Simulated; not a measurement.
# Magnons of SrFeO₃

SrFeO₃, cubic, space group Pm3̄m (No. 221); a = 3.829 Å. Magnons computed with PBE with a Hubbard term (U − J = 4.5 eV on Fe, a chosen value on which the result depends), from exchange couplings between the atomic moments.

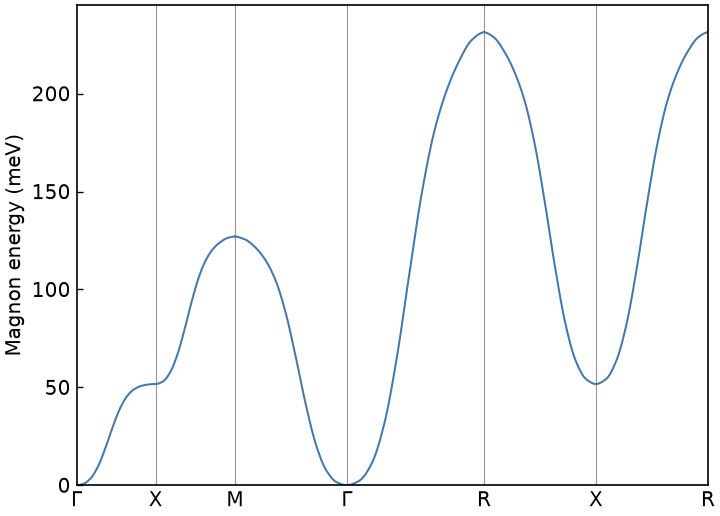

The order computed is ferromagnetic, with moments of 3.43 μB on Fe. Of the magnetic orders that were compared for this material it has the lowest energy; the real crystal may still order differently. The one branch reaches up to 231.4 meV, at R. From Γ towards X the energy starts as the square of the wavevector, as it should in a ferromagnet. The calculation is adiabatic: no gap from magnetic anisotropy, and no damping, which in a metal can wash out the upper branches.

Run time: 39 s on 4 threads of Arm Neoverse V2, shared host (SCF, exchange couplings and bands, from a saved state, PBE+U, spin-polarised, SrFeO3, 5 atoms, k-mesh 8×8×8, cutoff 420 eV). The earlier runs whose files it reads are not counted.
